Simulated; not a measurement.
# FeNi: from a guess to a relaxed structure

Where does this trial cell of FeNi go when cell and atoms are let free?

Method: DFT PBE, scalar-relativistic, plane waves, PAW.

## Step 1: Starting point

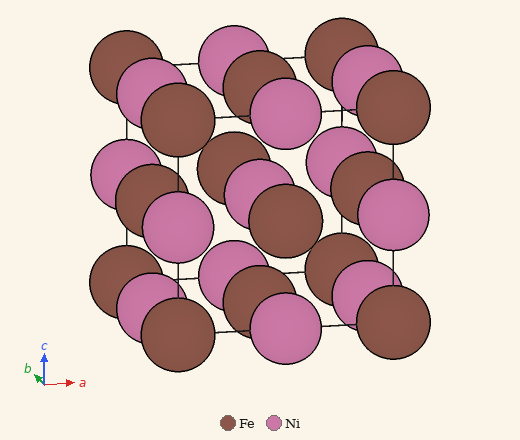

Start, viewed slightly off an axis; iron brown, nickel pink. Atoms on the faces are drawn again on the opposite ones. The cell drawn here is the conventional one.

Structure file:

```xyz
2
Lattice="0.0000 2.1985 2.1985 2.1985 0.0000 2.1985 2.1985 2.1985 0.0000" Properties=species:S:1:pos:R:3 pbc="T T T"
Fe    0.0000    0.0000    0.0000
Ni    2.1985    2.1985    2.1985
```

The cell is invented: species swapped into a database cell of GdP (Fm-3m, No. 225), with Fe on the Gd sites and Ni on the P sites. The dimensions are guesses.

## Step 2: Probe: one point on a coarse mesh

File input.yaml:

```yaml
crystal:
  lattice:
    - [0.0, 2.19852357, 2.19852357]
    - [2.19852357, 0.0, 2.19852357]
    - [2.19852357, 2.19852357, 0.0]
  atoms:
    - { symbol: Fe, position: [0.0, 0.0, 0.0], spin: 4.0 }
    - { symbol: Ni, position: [0.5, 0.5, 0.5], spin: 2.0 }
basis:
  ecutwfc: 420
kpoints:
  mp_grid: { grid: [6, 6, 6] }
hamiltonian:
  xc: pbe
scf:
  occupations: { method: gaussian, width: 0.1 }
  lower_state_search: "off"
output:
  forces: true
  stress: true
  eigenvalues: true
  populations: true
magnetization:
  spin_polarized: true
```

Launch:

```
$ dft run input.yaml --threads 1 --pin off --max-ram 2560MiB --backend cpu --events-out ev --progress --plain --runs-dir out
```

Output, shortened:

```text
Warning: RAYON_NUM_THREADS=1 ignored (pool sized by the plan → 1); use --threads N
[...]
Pseudopotentials: kind: paw
Pseudopotential: Fe, paw, valence charge 16, recommended cutoff 420 eV (normal), Fe.paw
Pseudopotential: Ni, paw, valence charge 18, recommended cutoff 420 eV (normal), Ni.paw
Functional definition: PBE
[...]
Crystal: 2 atoms, lattice volume = 21.253 Å³
Basis set: ecut = 420 eV, 411 PW (Γ), exchange–correlation on 48×48×48 points (8 copies of the dense FFT grid, shifted against one another)
Bands: 24, of which v1, the nominal top of the filled ones, is band 17 counted from 1 (16 counted from 0)
Symmetry: 48 space group operations
Space group: Fm-3m (ITA 225), of the structure as read, at distance tolerance 2.8e-5 Å
Magnetic group: BNS 225.116 (UNI 1618), of the structure as read, at distance tolerance 2.8e-5 Å
k-points: 16 of 216
[...]
Starting moments: Σ|m| = 6 μB on 2 of 2 sites
[...]
SCF iter   1: F=—  HF=-10317.952316 eV  |F-HF|=—  |Δ(HF+E_count)|=         —  Δρ=1.58e-1 (↑1.06e-1 ↓1.58e-1)  dr2=2.24e0  dr2_m=2.86e0  M=3.815 μB ∫|m|=3.885 μB  β_m=0.30  ethr=3.10e-3  ⟨swp⟩=4.9  Hψ=2840  notcnv=0
[...]
spin=Collinear: Kerker preconditioning applied to the charge; magnetization (m = ρ↑ − ρ↓) channel mixes plain (no charge-response kernel on spin).
[...]
spin-set hold released at iteration 2 (the charge has settled, or the pull on large starting moments outlasts its swing): the magnetisation degrees of freedom join the quasi-Newton model from the next iteration; the mixer history was flushed
[...]
SCF iter  15: F=-10318.358352 eV  HF=-10318.358352 eV  |F-HF|=1.39e-9  |Δ(HF+E_count)|=   7.76e-7  Δρ=7.36e-6 (↑7.36e-6 ↓6.53e-6)  dr2=3.88e-9  dr2_m=8.23e-9  M=3.427 μB ∫|m|=3.528 μB  ethr=2.94e-10  ⟨swp⟩=7.7  Hψ=3785  notcnv=0
[...]
SCF converged after 15 iterations
Magnetization: 3.4268 μB (18.7134 up, 15.2866 down)
Absolute magnetization: 3.5286 μB (∫|ρ↑−ρ↓|, with the PAW one-centre terms)
Spin contamination: 0.0554 ħ² per cell (⟨S²⟩ above its minimum at these occupations)
Per-site moments (μB) at R_I (Å): [(2.5615352091493917, 0.9068909726250001), (0.7866140927626006, 0.9068909726250001)]
Free energy (F): -10318.358352 eV
[...]
E sigma→0 (E₀):  -10318.352806 eV
Entropy (-TS):   -0.011092 eV (-5.546 meV/atom)
Fermi energy:    19.990057 eV
[...]
--- Forces (eV/Å), atoms counted from 1 ---
  atom   1  Fe    -0.00000000     0.00000000    -0.00000000
  atom   2  Ni     0.00000000     0.00000000     0.00000000
[...]
--- Stress (GPa, compression-positive) ---
       50.949026       0.000000      -0.000000
       -0.000000      50.949026       0.000000
        0.000000       0.000000      50.949026
  P = ⅓ Tr σ = 50.9490 GPa (509.490 kbar)
--- Band table (eV; the first three rows and the last of 32) ---
  k-point 0 ↑: bands = ["-84.2820", "-68.8296", "-44.6864", "-44.6864", "-44.6864", "-34.8833", "-34.8833", "-34.8833", "10.3825", "14.7457", "14.7457", "14.8907", "14.8907", "14.8907", "19.1048", "19.1048", "19.1048", "20.5607", "20.5607", "33.1036", "33.3480", "33.3480", "33.3480", "38.2789"]
[...]
--- Löwdin populations: 2 sites ---
  site symbol       q [e]    m [muB]
     0     Fe     15.8085     2.6975
     1     Ni     17.7787     0.7928
  spilling = 0.012142 (of n_electrons = 34.000000)
```

It took 3.1 s on 1 thread of Arm Neoverse V1, shared host; peak memory 0.28 GiB.

By site:

| atom | moment in the atom's sphere (μB) | Löwdin electrons |
| --- | --- | --- |
| Fe1 | 2.56 | 15.81 |
| Ni2 | 0.79 | 17.78 |

The Löwdin counts miss 0.41 of the 34 electrons, which the atomic orbitals do not span, so they are no charges.

The probe gives pressure 50.9 GPa, largest force 0.00 eV/Å, gap on this mesh none (metal). A cheap, loose relaxation comes first.

## Step 3: A loose first relaxation

Edit input.yaml of step 2 so:

```diff
@@ -24 +24,6 @@
   spin_polarized: true
+relax:
+  adjacent_minimum: "off"
+  f_tol: 0.04
+  max_steps: 70
+  cell: { stress_tol: 0.4 }
```

Launch:

```
$ dft run input.yaml --threads 1 --pin off --max-ram 2560MiB --backend cpu --events-out ev --progress --plain --runs-dir out
```

Output:

```text
Warning: RAYON_NUM_THREADS=1 ignored (pool sized by the plan → 1); use --threads N
Engine: dft, aarch64-unknown-linux-gnu
[... 4 set-up lines as earlier in the session ...]
  parameter kappa = 0.804
  parameter beta = 0.06672455060314922
  exchange = pbe_x(kappa = kappa, mu = beta*pi^2/3)
  correlation = pbe_c(beta = beta)
Crystal: 2 atoms, lattice volume = 21.253 Å³
Basis set: ecut = 420 eV, 411 PW (Γ), exchange–correlation on 48×48×48 points (8 copies of the dense FFT grid, shifted against one another)
Bands: 24, of which v1, the nominal top of the filled ones, is band 17 counted from 1 (16 counted from 0)
[... 2 set-up lines as earlier in the session ...]
Magnetic group: BNS 225.116 (UNI 1618), of the structure as read, at distance tolerance 2.8e-5 Å
k-points: 16 of 216
Non-local potential: Fe, projectors of the file, l = 0: 3, l = 1: 2, l = 2: 3, l = 3: 1
Non-local potential: Ni, projectors of the file, l = 0: 3, l = 1: 2, l = 2: 3, l = 3: 1
PAW form: soft (Blöchl's): semilocal exchange-correlation on the pseudo side does not see the compensation charge
PAW one-centre angular grid: Fe, 590 points (default); XC on 64 Gauss nodes
PAW one-centre angular grid: Ni, 590 points (default); XC on 64 Gauss nodes
Initial density: superposition of atomic densities (chi_scale 0.1, normalization cell)
Starting moments: Σ|m| = 6 μB on 2 of 2 sites
Initial wavefunctions: pseudopotential atomic-orbital guess
Functional: x = pbe(κ = 0.804, μ = 0.2195149727645171), c = pbe(β = 0.06672455060314922)
SCF iter   1: F=—  HF=-10317.952318 eV  |F-HF|=—  |Δ(HF+E_count)|=         —  Δρ=1.58e-1 (↑1.06e-1 ↓1.58e-1)  dr2=2.24e0  dr2_m=2.86e0  M=3.815 μB ∫|m|=3.885 μB  β_m=0.30  ethr=3.10e-3  ⟨swp⟩=4.9  Hψ=2834  notcnv=0
preconditioner: auto → Kerker (q_TF=auto, 2.951 Å⁻¹)  [metal: Δε(μ)=0.095 eV  Ē_g=11.555 eV  σ=0.100 eV  W_gap=0.50  n_scr=14 (ndim 8)  ℏωp=34.2 eV  f_vac=0.000  D(μ)=1.08/eV (n_scr^D=14)]
spin=Collinear: Kerker preconditioning applied to the charge; magnetization (m = ρ↑ − ρ↓) channel mixes plain (no charge-response kernel on spin).
SCF iter   2: F=—  HF=-10317.954264 eV  |F-HF|=—  |Δ(HF+E_count)|=   1.95e-3  Δρ=1.08e-1 (↑1.08e-1 ↓1.04e-1)  dr2=5.63e-1  dr2_m=1.98e0  M=3.815 μB ∫|m|=3.908 μB  β_m=0.30  ethr=3.10e-3  ⟨swp⟩=2.9  Hψ=1435  notcnv=0  defer=52
Mixer restart at iter 2: flushing history
preconditioner: auto → none  [insulator: Δε(μ)=0.162 eV  Ē_g=11.381 eV  σ=0.100 eV  W_gap=0.62  n_scr=14 (ndim 8)  ℏωp=34.2 eV  f_vac=0.000  D(μ)=0.77/eV (n_scr^D=8)  ε∞_Penn≈10.0]
spin-set hold released at iteration 2 (the charge has settled, or the pull on large starting moments outlasts its swing): the magnetisation degrees of freedom join the quasi-Newton model from the next iteration; the mixer history was flushed
SCF iter   3: F=—  HF=-10318.447497 eV  |F-HF|=—  |Δ(HF+E_count)|=   4.93e-1  Δρ=1.49e-1 (↑8.33e-2 ↓1.49e-1)  dr2=4.21e0  dr2_m=1.70e0  M=3.737 μB ∫|m|=3.834 μB  β_m=0.34  ethr=1.65e-3  ⟨swp⟩=3.2  Hψ=1351  notcnv=0  defer=52
SCF iter   4: F=—  HF=-10319.910240 eV  |F-HF|=—  |Δ(HF+E_count)|=    1.46e0  Δρ=3.51e-1 (↑1.29e-1 ↓3.51e-1)  dr2=3.52e1  dr2_m=3.76e0  M=3.524 μB ∫|m|=3.617 μB  β_m=0.04  ethr=1.65e-3  ⟨swp⟩=3.0  Hψ=1834  notcnv=0  defer=48  recentre
SCF iter   5: F=—  HF=-10318.213576 eV  |F-HF|=—  |Δ(HF+E_count)|=    1.70e0  Δρ=8.11e-2 (↑6.46e-2 ↓8.11e-2)  dr2=5.37e-1  dr2_m=9.04e-1  M=3.641 μB ∫|m|=3.756 μB  β_m=0.06  ethr=1.65e-3  ⟨swp⟩=3.5  Hψ=1704  notcnv=0  defer=51
SCF iter   6: F=—  HF=-10318.305396 eV  |F-HF|=—  |Δ(HF+E_count)|=   9.18e-2  Δρ=4.01e-2 (↑4.01e-2 ↓3.45e-2)  dr2=7.33e-2  dr2_m=2.45e-1  M=3.550 μB ∫|m|=3.666 μB  β_m=0.20  ethr=1.58e-3  ⟨swp⟩=2.0  Hψ=1096  notcnv=0  defer=51
SCF iter   7: F=—  HF=-10318.356367 eV  |F-HF|=—  |Δ(HF+E_count)|=   5.10e-2  Δρ=5.56e-3 (↑3.83e-3 ↓5.56e-3)  dr2=1.27e-3  dr2_m=3.08e-3  M=3.434 μB ∫|m|=3.547 μB  β_m=0.34  ethr=2.16e-4  ⟨swp⟩=2.3  Hψ=1192  notcnv=0  defer=54
SCF iter   8: F=—  HF=-10318.356662 eV  |F-HF|=—  |Δ(HF+E_count)|=   2.95e-4  Δρ=3.14e-3 (↑2.78e-3 ↓3.14e-3)  dr2=1.20e-3  dr2_m=1.20e-3  M=3.453 μB ∫|m|=3.559 μB  β_m=0.55  ethr=3.75e-6  ⟨swp⟩=2.1  Hψ=1360  notcnv=0  defer=51
SCF iter   9: F=—  HF=-10318.359289 eV  |F-HF|=—  |Δ(HF+E_count)|=   2.63e-3  Δρ=7.32e-3 (↑3.01e-3 ↓7.32e-3)  dr2=1.50e-2  dr2_m=2.23e-3  M=3.434 μB ∫|m|=3.538 μB  β_m=0.44  ethr=3.52e-6  ⟨swp⟩=2.1  Hψ=1033  notcnv=0  defer=51  recentre
SCF iter  10: F=—  HF=-10318.358123 eV  |F-HF|=—  |Δ(HF+E_count)|=   1.17e-3  Δρ=4.26e-3 (↑8.44e-4 ↓4.26e-3)  dr2=2.85e-3  dr2_m=1.03e-3  M=3.435 μB ∫|m|=3.538 μB  β_m=0.70  ethr=3.52e-6  ⟨swp⟩=2.1  Hψ=950  notcnv=0  defer=51
SCF iter  11: F=—  HF=-10318.358371 eV  |F-HF|=—  |Δ(HF+E_count)|=   2.48e-4  Δρ=3.19e-3 (↑3.18e-4 ↓3.19e-3)  dr2=1.85e-3  dr2_m=5.14e-4  M=3.419 μB ∫|m|=3.521 μB  β_m=0.85  ethr=3.52e-6  ⟨swp⟩=1.2  Hψ=735  notcnv=0  defer=51
SCF iter  12: F=—  HF=-10318.358357 eV  |F-HF|=—  |Δ(HF+E_count)|=   1.33e-5  Δρ=1.39e-3 (↑1.39e-3 ↓1.35e-3)  dr2=5.75e-4  dr2_m=1.70e-4  M=3.412 μB ∫|m|=3.513 μB  β_m=0.93  ethr=3.52e-6  ⟨swp⟩=1.6  Hψ=812  notcnv=0  defer=51
SCF iter  13: F=—  HF=-10318.358329 eV  |F-HF|=—  |Δ(HF+E_count)|=   2.88e-5  Δρ=5.27e-4 (↑5.27e-4 ↓3.95e-4)  dr2=1.95e-5  dr2_m=3.64e-5  M=3.420 μB ∫|m|=3.521 μB  β_m=0.96  ethr=1.69e-6  ⟨swp⟩=1.6  Hψ=803  notcnv=0  defer=51
SCF iter  14: F=—  HF=-10318.358351 eV  |F-HF|=—  |Δ(HF+E_count)|=   2.24e-5  Δρ=1.80e-4 (↑1.80e-4 ↓1.19e-4)  dr2=2.00e-6  dr2_m=3.90e-6  M=3.425 μB ∫|m|=3.525 μB  β_m=0.98  ethr=5.74e-8  ⟨swp⟩=1.6  Hψ=821  notcnv=0  defer=51
iter 15 did not close the SCF: its close was put off until two iterations running show no level that it waits for move by more than its bar (scf_convergence_deferred on its scf_iter line)
SCF iter  15: F=-10318.358352 eV  HF=-10318.358352 eV  |F-HF|=2.89e-9  |Δ(HF+E_count)|=   7.55e-7  Δρ=7.25e-6 (↑7.25e-6 ↓6.60e-6)  dr2=5.29e-9  dr2_m=7.74e-9  M=3.427 μB ∫|m|=3.528 μB  β_m=0.96  ethr=2.94e-10  ⟨swp⟩=7.7  Hψ=3787  notcnv=0
iter 16 did not close the SCF: its close was put off until two iterations running show no level that it waits for move by more than its bar (scf_convergence_deferred on its scf_iter line)
SCF iter  16: F=-10318.358352 eV  HF=-10318.358352 eV  |F-HF|=1.16e-10  |Δ(HF+E_count)|=   3.42e-9  Δρ=1.13e-6 (↑1.09e-6 ↓1.13e-6)  dr2=1.49e-10  dr2_m=1.95e-10  M=3.427 μB ∫|m|=3.528 μB  β_m=0.98  ethr=1.56e-11  ⟨swp⟩=2.0  Hψ=2086  notcnv=0
SCF iter  17: F=-10318.358352 eV  HF=-10318.358352 eV  |F-HF|=8.19e-11  |Δ(HF+E_count)|=  8.73e-11  Δρ=4.85e-7 (↑2.05e-7 ↓4.85e-7)  dr2=8.26e-11  dr2_m=4.16e-12  M=3.427 μB ∫|m|=3.528 μB  ethr=1.00e-12  ⟨swp⟩=1.1  Hψ=1787  notcnv=0
SCF 1 converged in 17 iterations: F = -10318.358352 eV  dr2 = 8.26e-11
relax step   1: F+E_penalty+E_count = -10318.35835180 eV  Δ(F+E_penalty+E_count) = +0.000e0 eV  max|allowed force component| = 1.099e-28 eV/Å  Δτ_max = 0.0000 Å  P = +50.948 GPa  Ω = 21.253 Å³  (17 SCF iters, dr2 threshold 1.00e-7 eV, accepted)
[... from here on, the SCF cycles and remarks between the steps are left out ...]
relax step   2: F+E_penalty+E_count = -10318.87896106 eV  Δ(F+E_penalty+E_count) = -5.206e-1 eV  max|allowed force component| = 2.643e-29 eV/Å  Δτ_max = 0.0000 Å  P = +20.443 GPa  Ω = 23.669 Å³  energy of the carried Pulay correction = -1.819e-3 eV  (9 SCF iters, dr2 threshold 2.00e-7 eV, accepted)
relax step   3: F+E_penalty+E_count = -10319.02261213 eV  Δ(F+E_penalty+E_count) = -1.437e-1 eV  max|allowed force component| = 8.415e-30 eV/Å  Δτ_max = 0.0000 Å  P = +4.592 GPa  Ω = 25.617 Å³  energy of the carried Pulay correction = -3.151e-3 eV  (9 SCF iters, dr2 threshold 2.00e-7 eV, accepted)
relax step   4: F+E_penalty+E_count = -10319.03248604 eV  Δ(F+E_penalty+E_count) = -9.874e-3 eV  max|allowed force component| = 1.933e-29 eV/Å  Δτ_max = 0.0000 Å  P = +0.709 GPa  Ω = 26.243 Å³  energy of the carried Pulay correction = -3.555e-3 eV  (9 SCF iters, dr2 threshold 2.00e-7 eV, accepted)
relax step   5: F+E_penalty+E_count = -10319.03266645 eV  Δ(F+E_penalty+E_count) = -1.804e-4 eV  max|allowed force component| = 7.494e-30 eV/Å  Δτ_max = 0.0000 Å  P = -0.032 GPa  Ω = 26.365 Å³  energy of the carried Pulay correction = -3.633e-3 eV  (7 SCF iters, dr2 threshold 2.00e-7 eV, accepted)
relax step   6: F+E_penalty+E_count = -10319.04977489 eV  Δ(F+E_penalty+E_count) = -1.711e-2 eV  max|allowed force component| = 1.381e-29 eV/Å  Δτ_max = 0.0000 Å  P = +1.553 GPa  Ω = 26.365 Å³  stress off target by 1.55e0 GPa  SCF on the basis re-selected at this cell (its energy is not comparable with the rows above)  (10 SCF iters)
relax step   7: F+E_penalty+E_count = -10319.05110335 eV  Δ(F+E_penalty+E_count) = -1.328e-3 eV  max|allowed force component| = 3.839e-29 eV/Å  Δτ_max = 0.0000 Å  P = +0.253 GPa  Ω = 26.624 Å³  energy of the carried Pulay correction = -1.208e-4 eV  (8 SCF iters, dr2 threshold 2.00e-7 eV, accepted)
relax step   8: F+E_penalty+E_count = -10319.05117363 eV  Δ(F+E_penalty+E_count) = -7.028e-5 eV  max|allowed force component| = 1.583e-28 eV/Å  Δτ_max = 0.0000 Å  P = +0.241 GPa  Ω = 26.624 Å³  stress off target by 2.41e-1 GPa  SCF on the basis re-selected at this cell (its energy is not comparable with the rows above)  (5 SCF iters)
basis re-selected at this cell: Δ(F+E_penalty+E_count) = -7.028e-5 eV, ΔP = -0.012 GPa vs the last step (what re-selecting the basis moved, of the pressure what is left beyond the Pulay correction that the steps carried, after the strain that the cell walked since its last selection, with what the two solves' SCF thresholds leave and, on support functions, any second-order correction that the steps lacked; it is no measure of the basis error at this ecutwfc). This SCF's stress stands 2.41e-1 GPa from its target on what of the cell is left free (relax.cell.stress_tol is 4.00e-1 GPa) and its largest allowed force component is 1.58e-28 eV/Å (relax.f_tol is 4.00e-2 eV/Å): within both
SCF converged after 5 iterations
Magnetization: 3.6866 μB (18.8433 up, 15.1567 down)
Absolute magnetization: 3.8821 μB (∫|ρ↑−ρ↓|, with the PAW one-centre terms)
Spin contamination: 0.0651 ħ² per cell (⟨S²⟩ above its minimum at these occupations)
Per-site moments (μB) at R_I (Å): [(2.885243763814428, 0.9776176180848319), (0.8008146169671527, 0.9776176180848319)]
Free energy (F): -10319.051174 eV
Harris-Foulkes:  -10319.051174 eV  (|F-HF|=5.62e-10)
Internal energy: -10319.042925 eV  (E = F + TS)
E sigma→0 (E₀):  -10319.047049 eV
Entropy (-TS):   -0.008249 eV (-4.125 meV/atom)
Fermi energy:    15.167633 eV
--- Per-component energies (eV) ---
  E_band       = -613.639134
  E_kinetic    = 629.642214
  E_local      = -6218.218442  (includes V_loc(G=0)·N_el)
  E_nonlocal   = 861.628051
  E_hartree    = 2602.088563
  E_xc         = -200.098011
  E_vxc        = -257.613093  (∫ρ·V_xc dr)
  E_paw        = -3001.402974  (= ΣΔE_a)
  E_vpaw       = -833.257450  (= ΣTr[D̂ρ^β])
  E_aug_tail   = 0.001280  (compensation charges beyond the density's cutoff)
  E_ewald      = -4992.683607
  E_smearing   = -0.008249  (= −TS)
  E_closure    = 0.000000  (closes the sum)
  Σ components = -10319.051174   (vs F -10319.051174, Δ=0.00e0)
--- Forces (eV/Å), atoms counted from 1 ---
  atom   1  Fe    -0.00000000     0.00000000    -0.00000000
  atom   2  Ni     0.00000000    -0.00000000     0.00000000
  max |Σ_I F_I| component: 2.56e-28 eV/Å
--- Stress (GPa, compression-positive) ---
        0.241245      -0.000000      -0.000000
       -0.000000       0.241245      -0.000000
       -0.000000      -0.000000       0.241245
  P = ⅓ Tr σ = 0.2412 GPa (2.412 kbar)
--- Band table (eV; the first three rows and the last of 32) ---
  k-point 0 ↑: bands = ["-88.6270", "-73.7610", "-49.0189", "-49.0189", "-49.0189", "-39.8011", "-39.8011", "-39.8011", "6.9171", "10.9238", "10.9238", "11.0170", "11.0170", "11.0170", "14.0332", "14.0332", "14.0332", "15.1077", "15.1077", "26.0782", "26.0782", "26.0782", "27.7942", "31.0395"]
  k-point 1 ↑: bands = ["-88.6269", "-73.7607", "-49.0200", "-49.0189", "-49.0189", "-39.8054", "-39.8024", "-39.8024", "7.5111", "11.0047", "11.1065", "11.1065", "11.2390", "11.2390", "13.8715", "13.8976", "13.8976", "14.7061", "14.7061", "22.5537", "26.0132", "26.0132", "27.8807", "31.2185"]
  k-point 2 ↑: bands = ["-88.6266", "-73.7603", "-49.0222", "-49.0190", "-49.0190", "-39.8140", "-39.8048", "-39.8048", "9.1242", "11.0134", "11.6102", "11.6102", "11.8336", "11.8336", "13.4971", "13.4971", "13.6154", "13.7747", "13.7747", "17.8394", "26.2157", "26.2157", "28.5167", "28.7659"]
  k-point 15 ↓: bands = ["-87.6050", "-70.3832", "-48.0330", "-48.0311", "-48.0292", "-36.5136", "-36.5089", "-36.5088", "11.8589", "12.0933", "12.7393", "12.7539", "13.0454", "14.2390", "15.2096", "15.2864", "16.0720", "16.1866", "16.8459", "18.5755", "19.6224", "19.7855", "28.7710", "29.6759"]
--- Relaxed structure (6 steps of the walk, 6 accepted, 2 SCFs on fresh bases) ---
  F+E_penalty+E_count = -10319.05117363 eV   max|allowed force component| = 1.583e-28 eV/Å   (the final SCF, on the basis selected at the relaxed cell)
  cell:  # Å, volume = 26.6235 Å³
    - [9.49013041115451e-34, 2.369982104448078, 2.369982104448078]
    - [2.369982104448078, 3.1049923326592763e-34, 2.369982104448078]
    - [2.369982104448078, 2.369982104448078, 7.149443883656624e-34]
  atoms:
    - { symbol: Fe, position: [-3.869046802037235e-34, 5.548067112354983e-34, 1.7520211933756376e-34] }
    - { symbol: Ni, position: [0.49999999999999994, 0.49999999999999994, 0.49999999999999994] }
--- Löwdin populations: 2 sites ---
  site symbol       q [e]    m [muB]
     0     Fe     15.7213     2.9914
     1     Ni     17.8502     0.7792
  spilling = 0.012601 (of n_electrons = 34.000000)
```

Wall time 14 s (1 thread of Arm Neoverse V1, shared host); peak memory 0.3 GiB.

Step by step:

```
step  energy from step 1 (eV/cell)  largest force component (eV/Å)  pressure (GPa)  volume (Å³)
   1                        0.0000                          0.0000           50.95        21.25
   2                       -0.5206                          0.0000           20.44        23.67
   3                       -0.6643                          0.0000            4.59        25.62
   4                       -0.6741                          0.0000            0.71        26.24
   5                       -0.6743                          0.0000           -0.03        26.37
   6                       -0.6914                          0.0000            1.55        26.37
   7                       -0.6928                          0.0000            0.25        26.62
   8                       -0.6928                          0.0000            0.24        26.62
```

Step 1 is the start. Steps 6, 8 each repeat the geometry before them on a plane-wave basis chosen anew, so the energy can jump there without any move.

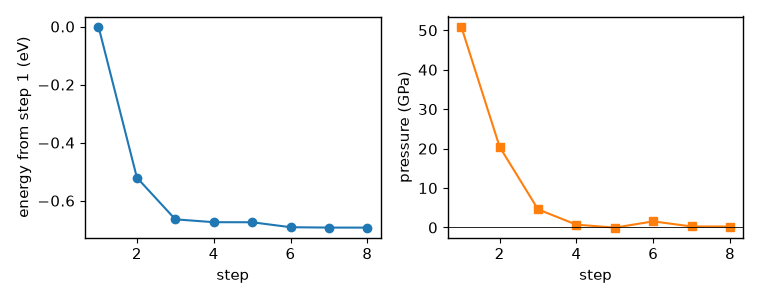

Energy and pressure along the relaxation.

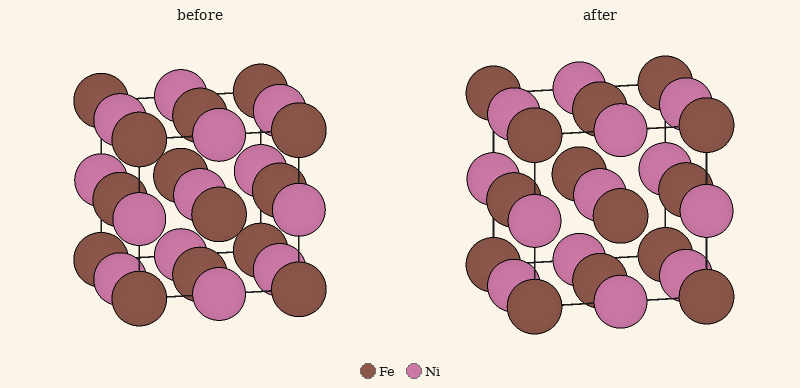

Before and after, at one scale.

Lengths and angles in the start's conventional setting:

|  | before | after | change |
| --- | --- | --- | --- |
| a (Å) | 4.397 | 4.740 | +7.8 % |
| b (Å) | 4.397 | 4.740 | +7.8 % |
| c (Å) | 4.397 | 4.740 | +7.8 % |
| volume (Å³/atom) | 10.63 | 13.31 | +25.3 % |
| shortest distance (Å) | 2.199 | 2.370 | +7.8 % |
| space group (0.01 Å) | Fm-3m | Fm-3m | same |

The run keeps the 48 symmetry operations of the start, so it could not have lowered the symmetry.

Per atom:

| atom | moment in the atom's sphere (μB) | Löwdin electrons |
| --- | --- | --- |
| Fe1 | 2.89 | 15.72 |
| Ni2 | 0.80 | 17.85 |

The Löwdin counts miss 0.43 of the 34 electrons, which the atomic orbitals do not span, so they are no charges.

[end of part 1 of 2]
